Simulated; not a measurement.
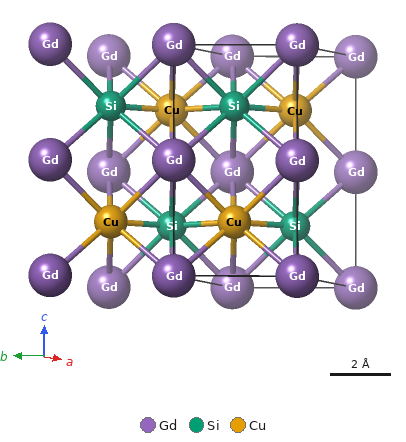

**Figure 1.** The starting structure (ball-and-stick view of the cell of the calculation, repeated 1 × 2 × 1, seen at an oblique angle). An atom can appear more than once, as a periodic image. Near neighbours in the periodic cell (some may lie outside the picture): Gd has 6 Cu at 3.08 Å and 6 Si at 3.08 Å; Si has 3 Cu at 2.39 Å and 6 Gd at 3.08 Å; Cu has 6 Gd at 3.08 Å and 3 Si at 2.39 Å.

Geometry relaxation, with input and output: GdCuSi (part 1 of 3)

System: GdCuSi (6 atoms in the cell).
Method: DFT PBEsol, scalar-relativistic, plane waves, PAW, spin-polarised.

The structure derives from a Materials Project entry. Figures and captions count atoms from 1; the log counts them from 0 in places.

## What the program printed
```
Gd: projections on atomic orbitals take those of the free atom [Kr 4d10] 4f7 5s2 5p6 5d1 6s2, of charge +0.00 (hamiltonian.pseudopotentials.projection_atoms); the dataset's partial waves leave at most 2.5e-4 of an orbital's norm unspanned inside its sphere
Engine: dft, aarch64-unknown-linux-gnu
Pseudopotentials: kind: paw
Pseudopotential: Gd, paw, valence charge 18, recommended cutoff 420 eV (normal), Gd.paw
Pseudopotential: Si, paw, valence charge 4, recommended cutoff 420 eV (normal), Si.paw
Pseudopotential: Cu, paw, valence charge 19, recommended cutoff 420 eV (normal), Cu.paw
Functional definition: PBEsol
  exchange = pbesol_x
  correlation = pbesol_c
Crystal: 6 atoms, lattice volume = 115.461 Å³
Basis set: ecut = 420 eV, 2223 PW (Γ), exchange–correlation on 60×60×108 points (8 copies of the dense FFT grid, shifted against one another)
Bands: 59, of which v1, the nominal top of the filled ones, is band 41 counted from 1 (40 counted from 0)
Symmetry: 12 space group operations
Space group: P-3m1 (ITA 164), of the structure as read, at distance tolerance 4.9e-5 Å
Magnetic group: BNS 164.85 (UNI 1315), of the structure as read, at distance tolerance 4.9e-5 Å
k-points: 43 of 324
Non-local potential: Gd, projectors of the file, l = 0: 3, l = 1: 2, l = 2: 2, l = 3: 3
Non-local potential: Si, projectors of the file, l = 0: 2, l = 1: 2, l = 2: 2
Non-local potential: Cu, projectors of the file, l = 0: 3, l = 1: 2, l = 2: 3, l = 3: 1
PAW form: soft (Blöchl's): semilocal exchange-correlation on the pseudo side does not see the compensation charge
PAW frozen core: Gd, regenerated for the run's functional, and the local potential with it (the file was generated under x = pbe(κ = 0.804, μ = 0.2195149727645171), c = pbe(β = 0.06672455060314922))
PAW frozen core: Si, regenerated for the run's functional, and the local potential with it (the file was generated under x = pbe(κ = 0.804, μ = 0.2195149727645171), c = pbe(β = 0.06672455060314922))
PAW frozen core: Cu, regenerated for the run's functional, and the local potential with it (the file was generated under x = pbe(κ = 0.804, μ = 0.2195149727645171), c = pbe(β = 0.06672455060314922))
PAW one-centre angular grid: Gd, 590 points (default); XC on 64 Gauss nodes
PAW one-centre angular grid: Si, 110 points (default); XC on 64 Gauss nodes
PAW one-centre angular grid: Cu, 590 points (default); XC on 64 Gauss nodes
Initial density: superposition of atomic densities (chi_scale 0.1, normalization cell, long waves kept (reshape's long-wave potential 0.00 eV rms))
Starting moments: Σ|m| = 15.36 μB on 2 of 6 sites
Initial wavefunctions: pseudopotential atomic-orbital guess
Functional: x = pbesol(κ = 0.804, μ = 0.12345679012345678), c = pbesol(β = 0.046)
SCF iter   1: F=—  HF=-32912.411878 eV  |F-HF|=—  |Δ(HF+E_count)|=         —  Δρ=7.95e-1 (↑5.84e-1 ↓7.95e-1)  dr2=2.04e3  dr2_m=4.54e1  M=3.482 μB ∫|m|=3.629 μB  β_m=0.03  ethr=3.10e-3  ⟨swp⟩=6.1  Hψ=18718  notcnv=0  defer=8
Mixer restart at iter 1: flushing history
preconditioner: auto → Kerker (q_TF=auto, 2.577 Å⁻¹)  [metal: Δε(μ)=0.009 eV  Ē_g=9.019 eV  σ=0.050 eV  W_gap=0.10  n_scr=36 (ndim 8)  ℏωp=27.2 eV  f_vac=0.000  D(μ)=7.65/eV (n_scr^D=80)]
spin=Collinear: Kerker preconditioning applied to the charge; magnetization (m = ρ↑ − ρ↓) channel mixes plain (no charge-response kernel on spin).
SCF iter   2: F=—  HF=-32885.881625 eV  |F-HF|=—  |Δ(HF+E_count)|=    2.65e1  Δρ=2.76e-1 (↑2.44e-1 ↓2.76e-1)  dr2=1.32e2  dr2_m=3.36e1  M=14.571 μB ∫|m|=15.275 μB  β_m=0.12  ethr=3.10e-3  ⟨swp⟩=3.7  Hψ=11306  notcnv=0  defer=691
Mixer restart at iter 2: flushing history
SCF iter   3: F=—  HF=-32881.935390 eV  |F-HF|=—  |Δ(HF+E_count)|=    3.95e0  Δρ=2.26e-1 (↑1.86e-1 ↓2.26e-1)  dr2=6.39e1  dr2_m=2.71e1  M=14.713 μB ∫|m|=15.408 μB  β_m=0.17  ethr=3.10e-3  ⟨swp⟩=2.7  Hψ=7997  notcnv=0  defer=497
Mixer restart at iter 3: flushing history
SCF iter   4: F=—  HF=-32879.201717 eV  |F-HF|=—  |Δ(HF+E_count)|=    2.73e0  Δρ=1.82e-1 (↑1.37e-1 ↓1.82e-1)  dr2=2.93e1  dr2_m=1.95e1  M=14.662 μB ∫|m|=15.286 μB  β_m=0.27  ethr=3.10e-3  ⟨swp⟩=2.3  Hψ=7426  notcnv=0  defer=494
Mixer restart at iter 4: flushing history
SCF iter   5: F=—  HF=-32877.105553 eV  |F-HF|=—  |Δ(HF+E_count)|=    2.10e0  Δρ=1.37e-1 (↑9.22e-2 ↓1.37e-1)  dr2=1.21e1  dr2_m=1.14e1  M=14.492 μB ∫|m|=15.060 μB  β_m=0.45  ethr=3.10e-3  ⟨swp⟩=2.2  Hψ=8191  notcnv=0  defer=513
Mixer restart at iter 5: flushing history
SCF iter   6: F=—  HF=-32875.437305 eV  |F-HF|=—  |Δ(HF+E_count)|=    1.67e0  Δρ=8.47e-2 (↑4.87e-2 ↓8.47e-2)  dr2=4.52e0  dr2_m=4.04e0  M=14.340 μB ∫|m|=14.774 μB  β_m=0.86  ethr=3.10e-3  ⟨swp⟩=2.5  Hψ=8295  notcnv=0  defer=516
Mixer restart at iter 6: flushing history
SCF iter   7: F=—  HF=-32875.025266 eV  |F-HF|=—  |Δ(HF+E_count)|=   4.12e-1  Δρ=2.60e-2 (↑1.36e-2 ↓2.60e-2)  dr2=1.51e0  dr2_m=1.54e-1  M=14.163 μB ∫|m|=14.465 μB  β_m=0.30  ethr=3.10e-3  ⟨swp⟩=2.3  Hψ=9271  notcnv=0  defer=530
Mixer restart at iter 7: flushing history
spin-set hold released at iteration 7 (site moments contracting): the magnetisation degrees of freedom join the quasi-Newton model from the next iteration; the mixer history was flushed
SCF iter   8: F=—  HF=-32877.809273 eV  |F-HF|=—  |Δ(HF+E_count)|=    2.78e0  Δρ=1.83e-2 (↑1.01e-2 ↓1.83e-2)  dr2=7.58e-1  dr2_m=8.26e-2  M=14.167 μB ∫|m|=14.447 μB  β_m=0.65  ethr=1.85e-3  ⟨swp⟩=2.1  Hψ=7201  notcnv=0  defer=539
SCF iter   9: F=—  HF=-32880.634352 eV  |F-HF|=—  |Δ(HF+E_count)|=    2.83e0  Δρ=1.28e-2 (↑1.28e-2 ↓1.24e-2)  dr2=5.52e-1  dr2_m=8.85e-4  M=14.187 μB ∫|m|=14.446 μB  β_m=0.75  ethr=9.25e-4  ⟨swp⟩=3.6  Hψ=10247  notcnv=0  defer=531
SCF iter  10: F=—  HF=-32880.621044 eV  |F-HF|=—  |Δ(HF+E_count)|=   1.33e-2  Δρ=7.07e-3 (↑5.87e-3 ↓7.07e-3)  dr2=1.10e-1  dr2_m=1.23e-3  M=14.178 μB ∫|m|=14.395 μB  β_m=0.67  ethr=6.73e-4  ⟨swp⟩=3.0  Hψ=9296  notcnv=0  defer=528
SCF iter  11: F=—  HF=-32880.583775 eV  |F-HF|=—  |Δ(HF+E_count)|=   3.73e-2  Δρ=4.75e-3 (↑4.75e-3 ↓4.73e-3)  dr2=6.58e-2  dr2_m=4.34e-4  M=14.160 μB ∫|m|=14.376 μB  β_m=0.53  ethr=1.34e-4  ⟨swp⟩=2.1  Hψ=9575  notcnv=0  defer=537
SCF iter  12: F=—  HF=-32880.566471 eV  |F-HF|=—  |Δ(HF+E_count)|=   1.73e-2  Δρ=1.88e-3 (↑1.88e-3 ↓1.68e-3)  dr2=1.04e-2  dr2_m=1.78e-5  M=14.176 μB ∫|m|=14.398 μB  β_m=0.65  ethr=8.02e-5  ⟨swp⟩=2.5  Hψ=8351  notcnv=0  defer=538
SCF iter  13: F=—  HF=-32880.564790 eV  |F-HF|=—  |Δ(HF+E_count)|=   1.68e-3  Δρ=5.37e-4 (↑3.76e-4 ↓5.37e-4)  dr2=6.00e-4  dr2_m=2.59e-5  M=14.179 μB ∫|m|=14.400 μB  β_m=0.82  ethr=1.26e-5  ⟨swp⟩=2.2  Hψ=7147  notcnv=0  defer=538
SCF iter  14: F=—  HF=-32880.564862 eV  |F-HF|=—  |Δ(HF+E_count)|=   7.22e-5  Δρ=1.81e-4 (↑1.81e-4 ↓1.77e-4)  dr2=1.22e-4  dr2_m=1.10e-6  M=14.181 μB ∫|m|=14.401 μB  β_m=0.85  ethr=7.32e-7  ⟨swp⟩=2.0  Hψ=7526  notcnv=0  defer=538
SCF iter  15: F=—  HF=-32880.564864 eV  |F-HF|=—  |Δ(HF+E_count)|=   2.43e-6  Δρ=1.51e-4 (↑8.52e-5 ↓1.51e-4)  dr2=7.69e-5  dr2_m=1.70e-6  M=14.181 μB ∫|m|=14.401 μB  β_m=0.62  ethr=1.48e-7  ⟨swp⟩=2.0  Hψ=7338  notcnv=0  defer=538
SCF iter  16: F=—  HF=-32880.564847 eV  |F-HF|=—  |Δ(HF+E_count)|=   1.79e-5  Δρ=2.33e-5 (↑2.33e-5 ↓2.09e-5)  dr2=2.12e-6  dr2_m=1.33e-7  M=14.181 μB ∫|m|=14.401 μB  β_m=0.79  ethr=9.38e-8  ⟨swp⟩=1.9  Hψ=5730  notcnv=0  defer=538
SCF iter  17: F=—  HF=-32880.564847 eV  |F-HF|=—  |Δ(HF+E_count)|=   2.75e-7  Δρ=1.24e-5 (↑8.00e-6 ↓1.24e-5)  dr2=3.77e-7  dr2_m=4.44e-8  M=14.181 μB ∫|m|=14.401 μB  β_m=0.90  ethr=2.58e-9  ⟨swp⟩=2.0  Hψ=7485  notcnv=0  defer=538
iter 18 did not close the SCF: its close was put off until two iterations running show no level that it waits for move by more than its bar (scf_convergence_deferred on its scf_iter line)
SCF iter  18: F=-32880.564847 eV  HF=-32880.564847 eV  |F-HF|=6.39e-8  |Δ(HF+E_count)|=   2.91e-8  Δρ=3.78e-6 (↑2.57e-6 ↓3.78e-6)  dr2=7.12e-8  dr2_m=9.48e-10  M=14.181 μB ∫|m|=14.401 μB  β_m=0.92  ethr=1.22e-10  ⟨swp⟩=12.5  Hψ=24892  notcnv=0
iter 19 did not close the SCF: its close was put off until two iterations running show no level that it waits for move by more than its bar (scf_convergence_deferred on its scf_iter line)
SCF iter  19: F=-32880.564847 eV  HF=-32880.564847 eV  |F-HF|=6.29e-9  |Δ(HF+E_count)|=   1.39e-8  Δρ=1.28e-6 (↑1.24e-6 ↓1.28e-6)  dr2=7.41e-9  dr2_m=1.99e-10  M=14.181 μB ∫|m|=14.401 μB  β_m=0.96  ethr=8.68e-11  ⟨swp⟩=2.0  Hψ=14770  notcnv=0
SCF iter  20: F=-32880.564847 eV  HF=-32880.564847 eV  |F-HF|=5.75e-9  |Δ(HF+E_count)|=  1.60e-10  Δρ=1.01e-6 (↑8.48e-7 ↓1.01e-6)  dr2=3.35e-9  dr2_m=1.39e-11  M=14.181 μB ∫|m|=14.401 μB  ethr=9.03e-12  ⟨swp⟩=1.8  Hψ=13967  notcnv=0
SCF 1 converged in 20 iterations: F = -32880.564847 eV  dr2 = 3.35e-9
  greatest PAW one-centre occupation: 1.000 electrons in one spin orbital (limit 2), on the Cu atom at site 5 (counted from 0), in its partial waves of l = 0
relax step   1: F+E_penalty+E_count = -32880.56484684 eV  Δ(F+E_penalty+E_count) = +0.000e0 eV  max|allowed force component| = 1.696e-2 eV/Å  Δτ_max = 0.0000 Å  P = -3.762 GPa  Ω = 115.461 Å³  (20 SCF iters, dr2 threshold 1.00e-7 eV, accepted)
Crystal: 6 atoms, lattice volume = 107.755 Å³
Basis set: ecut = 420 eV, 2089 PW (Γ), exchange–correlation on 60×60×108 points (8 copies of the dense FFT grid, shifted against one another)
Initial density: handed on by an earlier stage of this run
Starting moments: Σ|m| = 15.36 μB on 2 of 6 sites; this step starts from the density that it was given
Initial wavefunctions: those handed on with the density
iter 1 solved again at ethr=9.88e-4 eV; its pass at ethr=3.10e-3 eV (dr2=8.11e-1 eV) is discarded
SCF iter   1: F=—  HF=-32880.678444 eV  |F-HF|=—  |Δ(HF+E_count)|=         —  Δρ=1.94e-2 (↑1.71e-2 ↓1.94e-2)  dr2=8.10e-1  dr2_m=1.02e-1  M=14.183 μB ∫|m|=14.435 μB  β_m=0.30  ethr=9.88e-4  ⟨swp⟩=1.9  Hψ=27072  notcnv=0
preconditioner: auto → Kerker (q_TF=auto, 2.607 Å⁻¹)  [metal: Δε(μ)=0.017 eV  Ē_g=9.688 eV  σ=0.050 eV  W_gap=0.19  n_scr=36 (ndim 8)  ℏωp=28.2 eV  f_vac=0.000  D(μ)=1.42/eV (n_scr^D=2)]
spin=Collinear: Kerker preconditioning applied to the charge; magnetization (m = ρ↑ − ρ↓) channel mixes plain (no charge-response kernel on spin).
SCF iter   2: F=—  HF=-32880.608893 eV  |F-HF|=—  |Δ(HF+E_count)|=   6.96e-2  Δρ=1.04e-2 (↑7.80e-3 ↓1.04e-2)  dr2=3.97e-2  dr2_m=5.96e-2  M=14.184 μB ∫|m|=14.429 μB  β_m=0.29  ethr=9.88e-4  ⟨swp⟩=2.1  Hψ=8525  notcnv=0
SCF iter   3: F=—  HF=-32880.598572 eV  |F-HF|=—  |Δ(HF+E_count)|=   1.03e-2  Δρ=6.98e-3 (↑5.55e-3 ↓6.98e-3)  dr2=3.37e-2  dr2_m=3.41e-2  M=14.167 μB ∫|m|=14.414 μB  β_m=0.44  ethr=4.85e-5  ⟨swp⟩=2.0  Hψ=10294  notcnv=0  defer=503
SCF iter   4: F=—  HF=-32880.606539 eV  |F-HF|=—  |Δ(HF+E_count)|=   7.97e-3  Δρ=4.07e-3 (↑2.22e-3 ↓4.07e-3)  dr2=7.31e-3  dr2_m=8.25e-3  M=14.159 μB ∫|m|=14.409 μB  β_m=0.42  ethr=4.10e-5  ⟨swp⟩=2.5  Hψ=8259  notcnv=0  defer=503
SCF iter   5: F=—  HF=-32880.608311 eV  |F-HF|=—  |Δ(HF+E_count)|=   1.77e-3  Δρ=1.36e-3 (↑1.36e-3 ↓1.34e-3)  dr2=1.89e-3  dr2_m=7.51e-4  M=14.136 μB ∫|m|=14.387 μB  β_m=0.59  ethr=8.91e-6  ⟨swp⟩=2.2  Hψ=7959  notcnv=0  defer=503
SCF iter   6: F=—  HF=-32880.609155 eV  |F-HF|=—  |Δ(HF+E_count)|=   8.43e-4  Δρ=4.51e-4 (↑4.51e-4 ↓3.80e-4)  dr2=3.28e-4  dr2_m=3.93e-5  M=14.129 μB ∫|m|=14.380 μB  β_m=0.68  ethr=2.31e-6  ⟨swp⟩=2.0  Hψ=7824  notcnv=0  defer=503
SCF iter   7: F=—  HF=-32880.609115 eV  |F-HF|=—  |Δ(HF+E_count)|=   3.92e-5  Δρ=8.91e-5 (↑4.81e-5 ↓8.91e-5)  dr2=1.18e-5  dr2_m=1.34e-6  M=14.127 μB ∫|m|=14.377 μB  β_m=0.84  ethr=4.00e-7  ⟨swp⟩=2.2  Hψ=6922  notcnv=0  defer=503
SCF iter   8: F=—  HF=-32880.609123 eV  |F-HF|=—  |Δ(HF+E_count)|=   7.37e-6  Δρ=4.82e-5 (↑3.52e-5 ↓4.82e-5)  dr2=6.36e-6  dr2_m=1.14e-7  M=14.127 μB ∫|m|=14.376 μB  β_m=0.82  ethr=1.44e-8  ⟨swp⟩=2.0  Hψ=7894  notcnv=0  defer=503
SCF iter   9: F=—  HF=-32880.609122 eV  |F-HF|=—  |Δ(HF+E_count)|=   3.30e-7  Δρ=2.29e-5 (↑1.44e-5 ↓2.29e-5)  dr2=1.79e-6  dr2_m=2.87e-8  M=14.127 μB ∫|m|=14.376 μB  β_m=0.62  ethr=7.75e-9  ⟨swp⟩=2.1  Hψ=6774  notcnv=0  defer=503
iter 10 did not close the SCF: its close was put off until two iterations running show no level that it waits for move by more than its bar (scf_convergence_deferred on its scf_iter line)
SCF iter  10: F=-32880.609122 eV  HF=-32880.609122 eV  |F-HF|=1.60e-9  |Δ(HF+E_count)|=   5.47e-7  Δρ=3.40e-6 (↑3.27e-6 ↓3.40e-6)  dr2=3.05e-8  dr2_m=3.00e-9  M=14.127 μB ∫|m|=14.376 μB  β_m=0.81  ethr=7.32e-10  ⟨swp⟩=11.0  Hψ=25956  notcnv=0
iter 11 did not close the SCF: its close was put off until two iterations running show no level that it waits for move by more than its bar (scf_convergence_deferred on its scf_iter line)
SCF iter  11: F=-32880.609122 eV  HF=-32880.609122 eV  |F-HF|=1.92e-8  |Δ(HF+E_count)|=   1.16e-8  Δρ=2.23e-6 (↑2.23e-6 ↓2.07e-6)  dr2=1.53e-8  dr2_m=2.68e-10  M=14.127 μB ∫|m|=14.376 μB  β_m=0.88  ethr=3.72e-11  ⟨swp⟩=2.0  Hψ=14289  notcnv=0
SCF iter  12: F=-32880.609122 eV  HF=-32880.609122 eV  |F-HF|=4.44e-10  |Δ(HF+E_count)|=   2.47e-9  Δρ=4.17e-7 (↑4.17e-7 ↓3.31e-7)  dr2=5.24e-10  dr2_m=2.03e-11  M=14.127 μB ∫|m|=14.376 μB  ethr=1.87e-11  ⟨swp⟩=1.4  Hψ=11828  notcnv=0
SCF 2 converged in 12 iterations: F = -32880.609122 eV  dr2 = 5.24e-10
```

Cost: the PBEsol cell relaxation behind this (6 atoms in its input) needed 38 s (wall time) on 8 threads of Arm Neoverse V1, with a peak memory of 0.93 GiB. Launch command: `dft run input.yaml --threads 8 --pin off --max-ram 14336MiB --backend cpu --events-out ev --progress --plain --runs-dir out`. The host was shared, so the time is rough. The program was a development build.
